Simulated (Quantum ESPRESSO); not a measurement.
# Energy of CrB₂ against its magnetic moment

CrB₂ (space group P6/mmm, No. 191); a = 2.970 Å and c = 3.070 Å. The total spin moment was held at a series of values (the cell holds 3 atoms), calculated in Quantum ESPRESSO with the PBE functional (a plane-wave cutoff of 544 eV and 10 × 10 × 10 k-points). The second plot shows the slope dE/dM, which is the magnetic field needed to hold each moment. Energies count from the state without a moment.

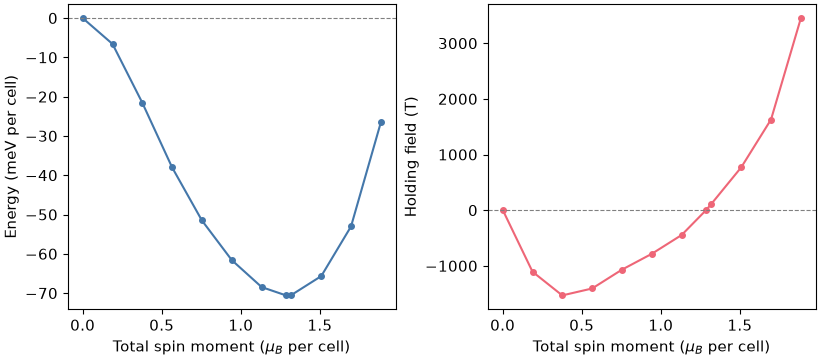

The energy falls as soon as a moment forms, so the state without spin is unstable, as by Stoner's criterion. A run with a free moment settles at 1.29 μB per cell, where the slope vanishes. The lowest point of the curve is 70.6 meV below the state without spin. Holding 1.89 μB would take about 3500 T. Only uniform moments are compared here; antiferromagnetic orders would need separate runs.

Wall times in the study that this comes from, which may hold more runs than are used here (Quantum ESPRESSO, whole script, PBE, spin-polarised, CrB2, 3 atoms, k-mesh 10×10×10, cutoff 544.2 eV): 12 runs, 12 to 19 s each, on 2 MPI ranks of Intel Xeon 6975P-C (Granite Rapids), shared host.

[This study's Quantum ESPRESSO runs used version 7.5.]
